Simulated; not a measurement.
# Photoemission and inverse photoemission of Cs₂NaLaBr₆

Cs₂NaLaBr₆, cubic, space group Fm3̄m (No. 225); a = 11.743 Å. An LDA+U calculation by the program (a plane-wave cutoff of 420 eV and 4 × 4 × 4 k-points); the density of states was taken on 6 × 6 × 6 k-points. An effective U acts on La f (6 eV). Each shell's density of states is weighted with its atomic cross section and its angular factor (unpolarised light, analyser at 90°) and broadened (Gaussian of 0.2 eV, Lorentzian of 0.1 eV growing by 0.08 eV per eV of depth). The inverse spectrum is the broadened density of empty states without matrix elements.

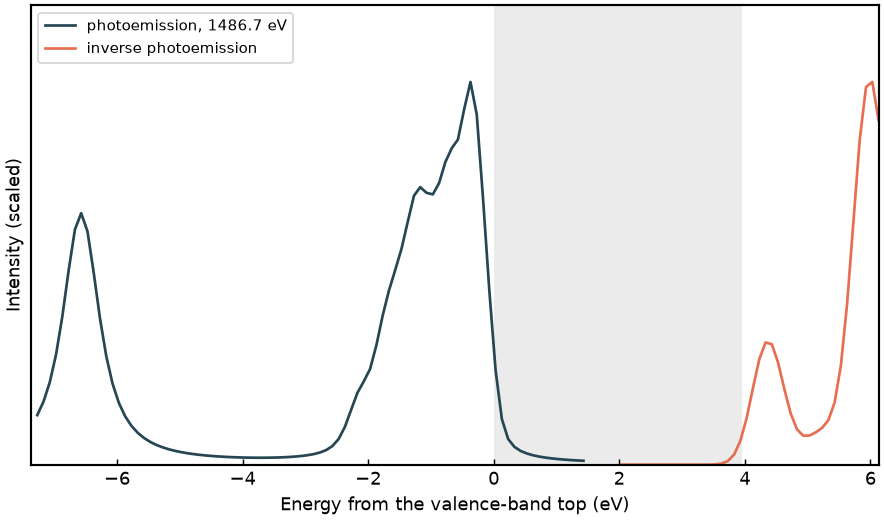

The levels leave a gap of 4.0 eV (shaded). Read at a tenth of each curve's maximum in the plot, the two spectra stand 3.8 eV apart: broadening carries the photoemission edge 0.2 eV into the gap. By the density of states the highest filled states are almost purely Br 4p (97 %); the lowest empty ones are mainly La 5d (64 %) with Br 4p (11 %).

Spin–orbit coupling is left out; it splits the Cs 5p level in two, over 1 eV apart. The structure is taken as given: this run doesn't tell whether it is the form that the compound takes at room conditions.

Cost of the run (SCF, states at listed k-points, bands and DOS, LDA+U, Cs2NaLaBr6, 10 atoms, k-mesh 4×4×4, cutoff 420 eV, dense mesh 6×6×6): 33 s of wall time on 4 threads of Intel Xeon Platinum 8488C (Sapphire Rapids), shared host.
